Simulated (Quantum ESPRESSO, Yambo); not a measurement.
# Excitons of GaN (F-43m): kernels and approximations, part 4 of 4

Aim: the absorption spectrum of GaN (F-43m) with electron-hole interaction, and what each part of the kernel does.

Quantum ESPRESSO 7.5 and Yambo 5.3.0; PBE and many-body steps on it, plane waves. Known limits of the many-body steps: not at the basis limit; no spin-orbit coupling; coarse k mesh; bindings not settled in the k mesh.

So far. Step 16 (Triplet (no exchange term)): The lowest triplet lies at 2.254 eV; without spin-orbit coupling triplets are dark, so no spectrum is read. Step 17 (Empty states on the mesh, 10×10×10 mesh, 21 bands): On this mesh the gap is 1.753 eV.

## Step 19: k mesh (10×10×10)

This step: Bethe-Salpeter equation on PBE with a scissors shift, plane waves, norm-conserving pseudopotentials.

bse12.in

```
optics
bss
bse
em1s
dipoles
rim_cut
RandQpts= 1000000
RandGvec= 1 RL
Chimod= "HARTREE"
BSKmod= "SEX"
BSEmod= "resonant"
BSSmod= "d"
BSENGexx= 20 Ry
BSENGBlk= 4 Ry
% BSEQptR
 1 | 1 |
%
% BSEBands
 11 | 14 |
%
% BEnRange
 0 | 5 | eV
%
% BDmRange
 0.1 | 0.1 | eV
%
BEnSteps= 101
% BLongDir
 1 | 0 | 0 |
%
% BndsRnXs
 5 | 21 |
%
NGsBlkXs= 4 Ry
% LongDrXs
 1 | 1 | 1 |
%
% KfnQP_E
 0.778 | 1.0 | 1.0 |
%
WRbsWF
FFTGvecs= 47 Ry
```

On the command line:

```
OMP_NUM_THREADS=1 mpirun -n 8 yambo -F bse12.in -J bse12 -C bse12 > bse12.log
```

Output:

```text
 Yambo, version 5.3.0

 [02] CORE Variables Setup
 =========================

  [... cell, symmetries and grids as in the set-up ...]

  [02.05] Energies & Occupations
  ==============================

  [X] === General ===
  [X] Electronic Temperature                        :  0.000000  0.000000 [eV K]
  [X] Bosonic    Temperature                        :  0.000000  0.000000 [eV K]
  [X] Finite Temperature mode                       : no
  [X] El. density                                   :  0.11360E+25 [cm-3]
[...]
==========================================================

   [BSE] Exchange components :  283
   [BSE] Correlation components :   27  229

    [08.01.05.01] Screened interaction header I/O
    =============================================

    [08.01.05.02] Main kernel loop
    ==============================

    [08.01.05.03] Wave-Function Phases
    ==================================

    [BSE] WF phases found       :  55.77349 [o/o]

   [08.01.06] BSE solver(s) @q1
   ============================

   [SLK-Digonalization]  Pools        :  2
   [SLK-Digonalization]  BLACS grid   :  2  2

   [08.01.07] Diago Solver @q1
   ===========================

 [11] Game Over & Game summary
```

Numbers from this step:

```
transitions in the window                                      : 3000
direct gap of the transition levels                            : 2.531 eV
lowest state                                                   : 2.309 eV
first strong exciton (over a fiftieth of the strongest listed) : 2.309 eV
binding of the lowest state below the direct gap               : 0.2215 eV
Coulomb term of one mesh cell                                  : 0.2528 eV
```

The binding is 0.88 times the screened Coulomb term of one mesh cell (0.25 eV), so it is not shown settled.

The lowest state lies at 2.309 eV, 0.221 eV under the direct gap.

The ε₂ has structure finer than the step of the table below, so its rows give means over 0.25 eV, whole bins alone (the curve runs from 0 to 5 eV). Peaks (eV: height): BSE 2.300: 2.74, 3.200: 6.31, 3.750: 2.57, 4.100: 3.49, 4.550: 5.84, 4.850: 3.71; no electron-hole interaction 2.550: 1.80, 3.500: 3.89, 3.950: 1.91, 4.350: 2.11, 4.850: 3.25.

Field along x; broadening 0.1 eV; transition window only. Limits: finite bands, cutoff and mesh; no spin-orbit coupling; exciton not shown settled in the k mesh. Table of ε₂ by photon energy; means over each step:

```csv
photon energy (eV),BSE,no electron-hole interaction
0.25,0.0384,0.0267
0.50,0.0441,0.0299
0.75,0.0517,0.0340
1.00,0.0622,0.0394
1.25,0.0780,0.0468
1.50,0.105,0.0580
1.75,0.165,0.0775
2.00,0.394,0.122
2.25,1.82,0.313
2.50,0.955,1.31
2.75,0.549,0.531
3.00,1.66,0.329
3.25,4.46,0.860
3.50,1.45,2.82
3.75,2.08,1.11
4.00,2.40,1.51
4.25,2.08,1.58
4.50,4.13,1.21
4.75,3.47,2.15
```

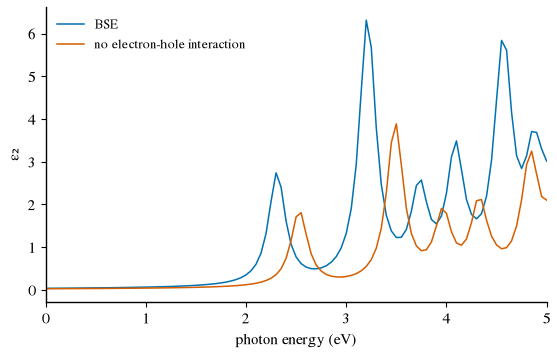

ε₂ against photon energy.

## Step 20: Triplet (no exchange term)

bse13.in, as its differences from bse12.in of step 19:

```diff
@@ -12,3 +12,3 @@
 BSSmod= "d"
-BSENGexx= 20 Ry
+BSENGexx= 1 RL
 BSENGBlk= 4 Ry
```

On the command line:

```
OMP_NUM_THREADS=1 mpirun -n 8 yambo -F bse13.in -J bse13,bse12_W -C bse13 > bse13.log
```

Output:

```text
 Yambo, version 5.3.0

 [02] CORE Variables Setup
 =========================

  [... cell, symmetries and grids as in the set-up ...]

  [02.05] Energies & Occupations
  ==============================

  [X] === General ===
  [X] Electronic Temperature                        :  0.000000  0.000000 [eV K]
  [X] Bosonic    Temperature                        :  0.000000  0.000000 [eV K]
  [X] Finite Temperature mode                       : no
  [X] El. density                                   :  0.11360E+25 [cm-3]
[...]
=========================================

  [WARNING] [r,Vnl^pseudo] included in position and velocity dipoles.

  [WARNING] In case H contains other non local terms, these are neglected

 [07] Static Dielectric Matrix
 =============================

    [08.01.05.02] Main kernel loop
    ==============================

    [08.01.05.03] Wave-Function Phases
    ==================================

    [BSE] WF phases found       :  55.77349 [o/o]

   [08.01.06] BSE solver(s) @q1
   ============================

   [SLK-Digonalization]  Pools        :  2
   [SLK-Digonalization]  BLACS grid   :  2  2

   [08.01.07] Diago Solver @q1
   ===========================

 [11] Game Over & Game summary
```

The lowest triplet lies at 2.304 eV; without spin-orbit coupling triplets are dark, so no spectrum is read.

## Step 21: Empty states on the mesh, 12×12×12 mesh, 21 bands

This step: Quantum ESPRESSO 7.5; DFT, PBE, plane waves, norm-conserving pseudopotentials.

pw.in

```
&control
  calculation = 'nscf'
  prefix = 'x'
  outdir = 'o'
  pseudo_dir = 'pseudo'
/
&system
  ibrav = 0
  nat = 2
  ntyp = 2
  ecutwfc = 104.0
  nbnd = 21
  force_symmorphic = .true.
/
&electrons
  conv_thr = 1e-9
  electron_maxstep = 80
  diago_full_acc = .true.
  diago_thr_init = 5e-6
/
ATOMIC_SPECIES
  Ga 69.723 Ga.upf
  N 14.007 N.upf
CELL_PARAMETERS angstrom
  0.0000000000 2.2535006075 2.2535006075
  2.2535006075 0.0000000000 2.2535006075
  2.2535006075 2.2535006075 0.0000000000
ATOMIC_POSITIONS crystal
  Ga 0.0000000000 0.0000000000 0.0000000000
  N 0.7500000000 0.7500000000 0.7500000000
K_POINTS automatic
  12 12 12 0 0 0
```

On the command line:

```
OMP_NUM_THREADS=1 mpirun -n 8 pw.x -nk 4 -in pw.in > pw.out
```

Output:

```text
[banner, memory and clock lines left out]
Program PWSCF v.7.5 starts

     Atomic positions and unit cell read from directory:
     o/x.save/

     Message from routine setup:
     using ibrav=0 with symmetry is DISCOURAGED, use correct ibrav instead

     bravais-lattice index     =            0
     lattice parameter (alat)  =       6.0224  a.u.
     unit-cell volume          =     154.4542 (a.u.)^3
     number of atoms/cell      =            2
     number of atomic types    =            2
     number of electrons       =        26.00
[...]
-130.4589 -81.1977 -81.1977 -81.1977  -4.1992  -1.8765  -1.8765  -1.8586
    -1.5769  -1.5769  10.8057  11.5546  11.5546  14.0390  21.6212  22.1084
    22.1084  29.3386  29.3651  29.3652  30.4854

          k = 0.1179 0.1179-0.1179 (  2752 PWs)   bands (ev):

  -130.4589 -81.1981 -81.1977 -81.1977  -3.9967  -1.8525  -1.8525  -1.7535
    -1.5772  -1.5772   9.3564  11.3596  11.3596  14.9851  20.9322  22.3435
    22.3435  28.4271  28.5084  28.5084  32.1970

          k = 0.1768 0.1768-0.1768 (  2764 PWs)   bands (ev):

     [... further k-points ...]

     highest occupied, lowest unoccupied level (ev):    11.6293   13.3821

     XML data file, pseudopotentials, collected wavefunctions
```

It took 3 s on 8 MPI ranks; peak memory 0.35 GiB.

This step gave:

| Property | Result |
| --- | --- |
| gap | 1.753 eV |
| k of the valence top | 0, 0, 0 |
| k of the conduction bottom | 0, 0, 0 |
| least direct gap | 1.753 eV |
| k points computed | 72 |
| lowest point of the top converged band, above the valence top | 18.82 eV |

On this mesh the gap is 1.753 eV.

## Step 22: Conversion and set-up

This step: Yambo 5.3.0; conversion and set-up on PBE, plane waves, norm-conserving pseudopotentials.

On the command line:

```
(cd o/x.save; p2y > p2y.log; mv SAVE ../..); yambo > setup.log
```

Output:

```text
 Yambo, version 5.3.0

 [02] CORE Variables Setup
 =========================

  [02.01] Unit cells
  ==================

  Cell kind             :  FCC
  Atoms in the cell     :  Ga  N
  number of Ga atoms    :  1
  number of N  atoms    :  1

  List of atomic masses
  Mass of Ga    :  69.72300
  Mass of N     :  14.00700

  List of atomic coordinates    : [cc]
  Ga1       :  0.000000  0.000000  0.000000  order 1
  N1       :  6.387748  6.387748  6.387748  order 2

  Alat factors          :  4.258499  4.258499  4.258499 [a.u.]
  Direct lattice volume :  154.4542 [a.u.]
[...]
Q [ 2]         [rlu]:  0.14267E-17  0.14267E-17  0.83333E-01
 Q [ 3]         [rlu]:  0.28534E-17  0.28534E-17  0.16667
[...]
Q [ 8]         [rlu]: -0.14266E-17  0.83333E-01  0.83333E-01
 Q [ 9]         [rlu]: -0.80929E-18  0.83333E-01  0.16667
 Q [10]         [rlu]:  0.28534E-17  0.83333E-01  0.25000
     [... 38 further rows ...]
 Q [49]         [rlu]:  0.083333  0.250000  0.333333
 Q [50]         [rlu]:  0.083333  0.250000  0.416667

 Remaining 22 points informations can be written running with -fatlog

  [03.01] X indexes
  =================

   [03.01.01] Sigma indexes
   ========================

 [06] Game Over & Game summary
```

## Step 23: k mesh (12×12×12)

This step: Bethe-Salpeter equation on PBE with a scissors shift, plane waves, norm-conserving pseudopotentials.

bse15.in, as its differences from bse13.in of step 20:

```diff
@@ -12,3 +12,3 @@
 BSSmod= "d"
-BSENGexx= 1 RL
+BSENGexx= 20 Ry
 BSENGBlk= 4 Ry
```

On the command line:

```
OMP_NUM_THREADS=1 mpirun -n 8 yambo -F bse15.in -J bse15 -C bse15 > bse15.log
```

Output:

```text
 Yambo, version 5.3.0

 [02] CORE Variables Setup
 =========================

  [... cell, symmetries and grids as in the set-up ...]

  [02.05] Energies & Occupations
  ==============================

  [X] === General ===
  [X] Electronic Temperature                        :  0.000000  0.000000 [eV K]
  [X] Bosonic    Temperature                        :  0.000000  0.000000 [eV K]
  [X] Finite Temperature mode                       : no
  [X] El. density                                   :  0.11360E+25 [cm-3]
[...]
==========================================================

   [BSE] Exchange components :  283
   [BSE] Correlation components :   27  229

    [08.01.05.01] Screened interaction header I/O
    =============================================

    [08.01.05.02] Main kernel loop
    ==============================

    [08.01.05.03] Wave-Function Phases
    ==================================

    [BSE] WF phases found       :  61.30642 [o/o]

   [08.01.06] BSE solver(s) @q1
   ============================

   [SLK-Digonalization]  Pools        :  2
   [SLK-Digonalization]  BLACS grid   :  2  2

   [08.01.07] Diago Solver @q1
   ===========================

 [11] Game Over & Game summary
```

Numbers from this step:

| Item | Value |
| --- | --- |
| transitions in the window | 5184 |
| direct gap of the transition levels | 2.531 eV |
| lowest state | 2.343 eV |
| first strong exciton (over a fiftieth of the strongest listed) | 2.343 eV |
| binding of the lowest state below the direct gap | 0.1879 eV |
| Coulomb term of one mesh cell | 0.2124 eV |

The binding is 0.88 times the screened Coulomb term of one mesh cell (0.21 eV), so it is not shown settled.

The lowest state lies at 2.343 eV, 0.188 eV under the direct gap.

The ε₂ has structure finer than the step of the table below, so its rows give means over 0.2 eV, whole bins alone (the curve runs from 0 to 5 eV). Peaks (eV: height): BSE 2.35: 1.88, 3.05: 4.76, 3.40: 2.19, 3.75: 3.00, 4.15: 4.29, 4.75: 3.39; no electron-hole interaction 2.55: 1.11, 3.25: 2.78, 3.60: 1.61, 3.95: 1.79, 4.55: 2.74, 4.95: 2.13.

Field along x; broadening 0.1 eV; transition window only. Limits: finite bands, cutoff and mesh; no spin-orbit coupling; exciton not shown settled in the k mesh. The ε₂ by photon energy; means over each step:

```csv
photon energy (eV),BSE,no electron-hole interaction
0.2,0.0363,0.0253
0.4,0.0402,0.0276
0.6,0.0450,0.0302
0.8,0.0509,0.0334
1.0,0.0586,0.0373
1.2,0.0688,0.0422
1.4,0.0834,0.0488
1.6,0.106,0.0579
1.8,0.148,0.0722
2.0,0.258,0.0986
2.2,0.816,0.169
2.4,1.40,0.542
2.6,0.635,0.807
2.8,1.14,0.351
3.0,3.86,0.537
3.2,1.96,1.97
3.4,1.93,1.48
3.6,1.83,1.40
3.8,2.42,1.15
4.0,2.61,1.46
4.2,3.88,1.28
4.4,2.76,2.39
4.6,2.16,2.58
4.8,2.78,1.60
```

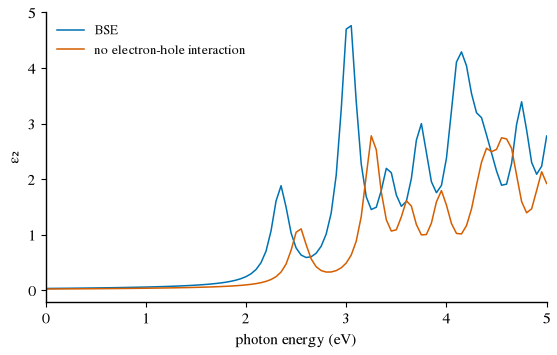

ε₂, plotted against photon energy.

## Step 24: Triplet (no exchange term)

bse16.in, as its differences from bse15.in of step 23:

```diff
@@ -12,3 +12,3 @@
 BSSmod= "d"
-BSENGexx= 20 Ry
+BSENGexx= 1 RL
 BSENGBlk= 4 Ry
```

On the command line:

```
OMP_NUM_THREADS=1 mpirun -n 8 yambo -F bse16.in -J bse16,bse15_W -C bse16 > bse16.log
```

Output:

```text
 Yambo, version 5.3.0

 [02] CORE Variables Setup
 =========================

  [... cell, symmetries and grids as in the set-up ...]

  [02.05] Energies & Occupations
  ==============================

  [X] === General ===
  [X] Electronic Temperature                        :  0.000000  0.000000 [eV K]
  [X] Bosonic    Temperature                        :  0.000000  0.000000 [eV K]
  [X] Finite Temperature mode                       : no
  [X] El. density                                   :  0.11360E+25 [cm-3]
[...]
=========================================

  [WARNING] [r,Vnl^pseudo] included in position and velocity dipoles.

  [WARNING] In case H contains other non local terms, these are neglected

 [07] Static Dielectric Matrix
 =============================

    [08.01.05.02] Main kernel loop
    ==============================

    [08.01.05.03] Wave-Function Phases
    ==================================

    [BSE] WF phases found       :  61.30642 [o/o]

   [08.01.06] BSE solver(s) @q1
   ============================

   [SLK-Digonalization]  Pools        :  2
   [SLK-Digonalization]  BLACS grid   :  2  2

   [08.01.07] Diago Solver @q1
   ===========================

 [11] Game Over & Game summary
```

The lowest triplet lies at 2.339 eV; without spin-orbit coupling triplets are dark, so no spectrum is read.

## Step 25: Spectrum in a wider window

bse17.in

```
optics
bss
bse
em1s
dipoles
rim_cut
RandQpts= 1000000
RandGvec= 1 RL
Chimod= "HARTREE"
BSKmod= "SEX"
BSEmod= "resonant"
BSSmod= "h"
BSENGexx= 20 Ry
BSENGBlk= 4 Ry
% BSEQptR
 1 | 1 |
%
% BSEBands
 11 | 17 |
%
% BEnRange
 0 | 8 | eV
%
% BDmRange
 0.1 | 0.1 | eV
%
BEnSteps= 161
% BLongDir
 1 | 0 | 0 |
%
% BndsRnXs
 5 | 21 |
%
NGsBlkXs= 4 Ry
% LongDrXs
 1 | 1 | 1 |
%
% KfnQP_E
 0.778 | 1.0 | 1.0 |
%
BSHayTrs= -0.02
FFTGvecs= 47 Ry
```

On the command line:

```
OMP_NUM_THREADS=1 mpirun -n 8 yambo -F bse17.in -J bse17,bse15_W -C bse17 > bse17.log
```

Output:

```text
 Yambo, version 5.3.0

 [02] CORE Variables Setup
 =========================

  [... cell, symmetries and grids as in the set-up ...]

  [02.05] Energies & Occupations
  ==============================

  [X] === General ===
  [X] Electronic Temperature                        :  0.000000  0.000000 [eV K]
  [X] Bosonic    Temperature                        :  0.000000  0.000000 [eV K]
  [X] Finite Temperature mode                       : no
  [X] El. density                                   :  0.11360E+25 [cm-3]
[...]
============================

   [08.01.07] Haydock Solver in the optics basis @q1 using the hermitian scheme
   ============================================================================

   Accuracy (requested)      : -0.020000 [o/o]

   [WARNING] [EPS_extend] Possible inaccuracy in the EPS prolungation

   [WARNING] [EPS_extend] Possible inaccuracy in the EPS prolungation

   [WARNING] [EPS_extend] Possible inaccuracy in the EPS prolungation

[...]
[WARNING] [EPS_extend] Possible inaccuracy in the EPS prolungation

   [WARNING] [EPS_extend] Possible inaccuracy in the EPS prolungation
   Iterations                :  167

 [11] Game Over & Game summary
```

This step gave:

| Quantity | Value |
| --- | --- |
| transitions in the window | 20736 |
| direct gap of the transition levels | 2.531 eV |

The program warns that the window of bands cuts a degenerate level, which breaks the symmetry of states and spectrum.

## Step 26: The runs together

```csv
run,mesh,transitions,broadening (eV),direct gap (eV),lowest state (eV),binding (eV),mesh cell's term (eV),tallest peak (eV),height
excitons,4×4×4,192,0.1,2.531,2.210,0.321,0.399,-,-
triplet (no exchange term),4×4×4,192,0.1,2.531,2.153,0.378,0.399,-,-
k mesh (6×6×6),6×6×6,648,0.1,2.531,2.211,0.320,0.375,4.00,14.5
triplet (no exchange term),6×6×6,648,0.1,2.531,2.191,0.339,0.375,-,-
k mesh (8×8×8),8×8×8,1536,0.1,2.531,2.264,0.267,0.308,3.50,8.91
triplet (no exchange term),8×8×8,1536,0.1,2.531,2.254,0.277,0.308,-,-
k mesh (10×10×10),10×10×10,3000,0.1,2.531,2.309,0.221,0.253,3.20,6.31
triplet (no exchange term),10×10×10,3000,0.1,2.531,2.304,0.227,0.253,-,-
k mesh (12×12×12),12×12×12,5184,0.1,2.531,2.343,0.188,0.212,3.05,4.76
triplet (no exchange term),12×12×12,5184,0.1,2.531,2.339,0.192,0.212,-,-
spectrum in a wider window,12×12×12,20736,0.1,2.531,-,-,-,6.60,17.1
```

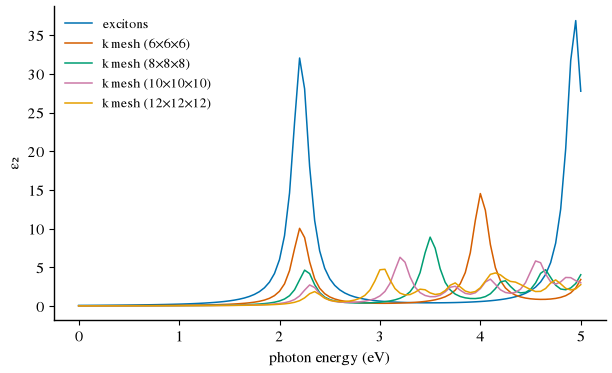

The spectra of the runs.

## Step 27: Outcome

```yaml
excitons: lowest state 2.210 eV (not settled in the k mesh)
triplet_no_exchange_term: lowest state 2.153 eV (not settled in the k mesh)
k_mesh_6x6x6: lowest state 2.211 eV (not settled in the k mesh)
triplet_no_exchange_term: lowest state 2.191 eV (not settled in the k mesh)
k_mesh_8x8x8: lowest state 2.264 eV (not settled in the k mesh)
triplet_no_exchange_term: lowest state 2.254 eV (not settled in the k mesh)
k_mesh_10x10x10: lowest state 2.309 eV (not settled in the k mesh)
triplet_no_exchange_term: lowest state 2.304 eV (not settled in the k mesh)
k_mesh_12x12x12: lowest state 2.343 eV (not settled in the k mesh)
triplet_no_exchange_term: lowest state 2.339 eV (not settled in the k mesh)
```

**Reading.** On the 4×4×4 mesh the lowest exciton lies at 2.210 eV, 0.321 eV below the direct gap; one cell of the mesh carries a screened Coulomb term of 0.40 eV, so this binding is not shown settled. Between the two densest meshes the binding falls by 0.83 of the fall in the mesh cell's term (the screened Coulomb energy of a charge repeated on the supercell that the mesh stands for). The binding is still 0.9 times that term, so the mesh does not resolve the exciton and no limit can be drawn. Triplet (no exchange term), against «excitons (4×4×4)»: the lowest state moves by −0.057 eV (keys changed: BSENGexx). Triplets are dark. k mesh (6×6×6), against «excitons (4×4×4)»: the lowest state stays within 0.01 eV. Triplet (no exchange term), against «k mesh (6×6×6)»: the lowest state moves by −0.020 eV (keys changed: BSENGexx). Triplets are dark. k mesh (8×8×8), against «k mesh (6×6×6)»: the lowest state moves by +0.053 eV. Triplet (no exchange term), against «k mesh (8×8×8)»: the lowest state moves by −0.010 eV (keys changed: BSENGexx). Triplets are dark. k mesh (10×10×10), against «k mesh (8×8×8)»: the lowest state moves by +0.046 eV. Triplet (no exchange term), against «k mesh (10×10×10)»: the lowest state stays within 0.01 eV (keys changed: BSENGexx). Triplets are dark. k mesh (12×12×12), against «k mesh (10×10×10)»: the lowest state moves by +0.034 eV. Triplet (no exchange term), against «k mesh (12×12×12)»: the lowest state stays within 0.01 eV (keys changed: BSENGexx). Triplets are dark. A rigid shift treats all transitions alike. In the G0W0 table the openings from the upper filled bands to the empty bands at the same k run from +0.78 to +1.12 eV (median +0.95), where the shift is +0.78 eV, so peaks stand off by such differences. Lines within a few meV of each other can be one level split by numerical noise, or distinct levels. Screening is static and electronic alone, and only transitions inside the band window count. The 4×4×4 mesh is coarse for this cell, which bears on the long-range parts of exchange and screening. The many-body steps are scalar-relativistic: spin-orbit coupling is not in them.

[Paths, hosts, dates, memory and timing lines, banners, echoed tables and standing remarks are left out of the program output.]

[Logs are printed without paths, hosts, clocks, repeated set-up lines and the standing remarks that a program may print on its own settings, such as how far it seeks lower states.]

[Runs of the session that timed out or met a known fault of the program may be left out.]

[Hosts, paths, dates, database ids (printed as entryN), source tags and the programs' standing remarks are cut or masked in the printed files.]
